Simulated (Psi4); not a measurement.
# BHLYP/cc-pVTZ run of SiS (SMILES [Si-]#[S+])

Aim: the vertical ionisation energy of SiS at BHLYP/cc-pVTZ, from 2 runs. 

Program for the calculation: Psi4 1.11.

**What was measured.**

NIST CCCBDB quotes, for the gas: dipole moment 1.73 D.

How close the calculation comes is told below.

## (1) Starting point

The species is SiS (2 atoms), meant as a singlet with charge 0. As SMILES, `[Si-]#[S+]`. Geometry: the measured bond length.

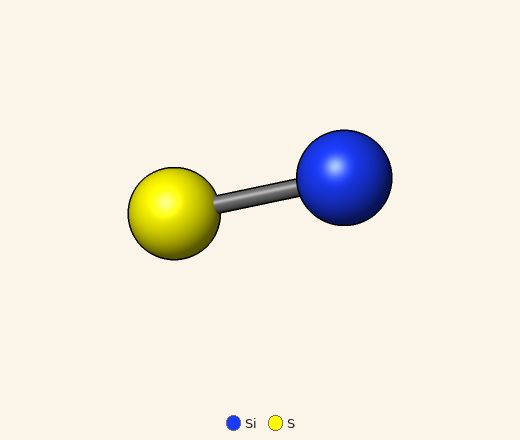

Viewed from a chosen angle; silicon blue, sulfur yellow.

## (2) Energy and forces at BHLYP/cc-pVTZ

ssi.xyz

```xyz
2
SSi
Si     0.000000     0.000000     0.000000
S      0.000000     0.000000     1.929321
```

run.py

```python
import psi4

psi4.set_memory(1600000000)
psi4.set_num_threads(1)
psi4.set_output_file('psi4.out', False)

with open('ssi.xyz') as f:
    atoms = ''.join(f.readlines()[2:])
mol = psi4.geometry('0 1\n' + atoms + 'symmetry c1')

options = {'reference': 'rks', 'puream': True, 'e_convergence': 1e-09, 'd_convergence': 1e-08, 'scf_type': 'pk', 'dft_radial_points': 99, 'dft_spherical_points': 590}
psi4.set_options(options)

energy_value = psi4.gradient('bhhlyp/cc-pVTZ')
print('gradient / Eh bohr^-1')
print(energy_value.np.round(6))
```

On the command line:

```bash
$ python run.py
```

psi4.out:

```text
[...]
  Running in c1 symmetry.
[...]
  Nuclear repulsion =   61.439073741528752
[...]
  Multiplicity = 1
[...]
  Nalpha       = 15
  Nbeta        = 15
[...]
    Number of basis functions: 68
[...]
   @RKS iter   1:  -687.65693102941509   -3.90852e-01   5.36484e-03 ADIIS/DIIS
[...]
   @RKS iter  10:  -687.72074179545643   -4.54747e-12   3.16018e-09 DIIS
[...]
    Orbital Energies [Eh]
    ---------------------
    Doubly Occupied:
       1A    -90.053533     2A    -67.205721     3A     -8.321069
       4A     -6.175619     5A     -6.175619     6A     -6.175330
       7A     -5.656202     8A     -3.918626     9A     -3.918626
      10A     -3.914732    11A     -0.806459    12A     -0.497140
      13A     -0.334443    14A     -0.334443    15A     -0.331490
[...]
  @RKS Final Energy:  -687.72074179545643
   => Energetics <=
    Nuclear Repulsion Energy =             61.4390737415287518
    One-Electron Energy =               -1073.5957239309705074
    Two-Electron Energy =                 348.3241461392394740
    DFT Exchange-Correlation Energy =     -23.8882377452540311
    Empirical Dispersion Energy =           0.0000000000000000
    VV10 Nonlocal Energy =                  0.0000000000000000
    Total Energy =                       -687.7207417954563198
[...]
 Multipole Moments:
 ------------------------------------------------------------------------------------
     Multipole            Electronic (a.u.)      Nuclear  (a.u.)        Total (a.u.)
 ------------------------------------------------------------------------------------
 L = 1.  Multiply by 2.5417464519 to convert [e a0] to [Debye]
 Dipole X            :         -0.0000000            0.0000000           -0.0000000
 Dipole Y            :         -0.0000000            0.0000000           -0.0000000
 Dipole Z            :         -0.7904059            0.0013275           -0.7890784
 Magnitude           :                                                    0.7890784
[...]
  -Total Gradient:
     Atom            X                  Y                   Z
    ------   -----------------  -----------------  -----------------
       1        0.000000000000     0.000000000000    -0.003271356035
       2        0.000000000000    -0.000000000000     0.003271021173
[...]
```

On the terminal:

```text
gradient / Eh bohr^-1
[[ 0.        0.       -0.003271]
 [ 0.       -0.        0.003271]]
```

Run time: 39 s. Hardware: 1 thread of Intel Xeon Platinum 8259CL at 2.50GHz (Skylake/Cascade Lake), shared host; peak memory 0.65 GiB.

## (3) The doublet cation: a single-point energy at UBHLYP/cc-pVTZ

calc.inp

```
memory 1600 MB

molecule {
  1 2
  Si     0.000000     0.000000     0.000000
  S      0.000000     0.000000     1.929321
  symmetry c1
}

set basis cc-pVTZ
set reference uks
set puream true
set e_convergence 1e-09
set d_convergence 1e-08
set scf_type pk
set dft_radial_points 99
set dft_spherical_points 590
set maxiter 100

energy('bhhlyp')
```

On the command line:

```bash
$ psi4 calc.inp calc.out -n 1
```

calc.out:

```text
[...]
  Running in c1 symmetry.
[...]
  Nuclear repulsion =   61.439073741528752
[...]
  Multiplicity = 2
[...]
  Nalpha       = 15
  Nbeta        = 14
[...]
    Number of basis functions: 68
[...]
   @UKS iter   1:  -687.25246070198057    1.36180e-02   5.13284e-03 ADIIS/DIIS
[...]
   @UKS iter  14:  -687.33877475508723   -3.52429e-12   6.08657e-09 DIIS
[...]
   @S^2 Observed:                7.631617508E-01
[...]
    Orbital Energies [Eh]
    ---------------------
    Alpha Occupied:
       1A    -90.357332     2A    -67.533647     3A     -8.619771
       4A     -6.483061     5A     -6.471584     6A     -6.471584
       7A     -5.978205     8A     -4.242490     9A     -4.238487
      10A     -4.238487    11A     -1.098194    12A     -0.792488
      13A     -0.638325    14A     -0.597230    15A     -0.597230
    Alpha Virtual:
      16A     -0.308611    17A     -0.308611    18A     -0.161523
      19A     -0.047878    20A     -0.004333    21A     -0.004333
      22A     -0.003026    23A     -0.003026    24A      0.022070
      25A      0.046568    26A      0.075616    27A      0.075616
[...]
  @UKS Final Energy:  -687.33877475508723
   => Energetics <=
    Nuclear Repulsion Energy =             61.4390737415287518
    One-Electron Energy =               -1064.6709999858298943
    Two-Electron Energy =                 339.6220386611446429
    DFT Exchange-Correlation Energy =     -23.7288871719307330
    Empirical Dispersion Energy =           0.0000000000000000
    VV10 Nonlocal Energy =                  0.0000000000000000
    Total Energy =                       -687.3387747550872291
[...]
 Multipole Moments:
 ------------------------------------------------------------------------------------
     Multipole            Electronic (a.u.)      Nuclear  (a.u.)        Total (a.u.)
 ------------------------------------------------------------------------------------
 L = 1.  Multiply by 2.5417464519 to convert [e a0] to [Debye]
 Dipole X            :          0.0000000            0.0000000            0.0000000
 Dipole Y            :          0.0000000            0.0000000            0.0000000
 Dipole Z            :         -1.5101994            0.0013275           -1.5088719
 Magnitude           :                                                    1.5088719
[...]
```

Run time: 20 s. Hardware: 1 thread of Intel Xeon Platinum 8259CL at 2.50GHz (Skylake/Cascade Lake), shared host; peak memory 0.65 GiB.

## (4) Outcome

Level: BHLYP/cc-pVTZ.

```
                                          quantity          value
                         singlet SiS: total energy  -687.72074 Eh
                        singlet SiS: dipole moment         2.01 D
                          singlet SiS: HOMO energy       -9.02 eV
                          singlet SiS: LUMO energy       -1.40 eV
                        singlet SiS: HOMO–LUMO gap        7.62 eV
             singlet SiS: largest force on an atom     0.168 eV/Å
                      doublet cation: total energy  -687.33877 Eh
doublet cation: HOMO energy (highest over α and β)      -16.09 eV
 doublet cation: LUMO energy (lowest over α and β)      -11.79 eV
                              doublet cation: ⟨S²⟩          0.763
vertical ionisation energy (to the doublet cation)      10.394 eV
```

**Reading.** The vertical ionisation energy comes to 10.39 eV (240 kcal/mol). −ε(HOMO) before ionisation, 9.02 eV, is 1.37 eV below this ionisation energy. At BHLYP/cc-pVTZ: The measured dipole moment is 1.73 D (NIST CCCBDB); the computed value is 0.28 D (16 %) too high.
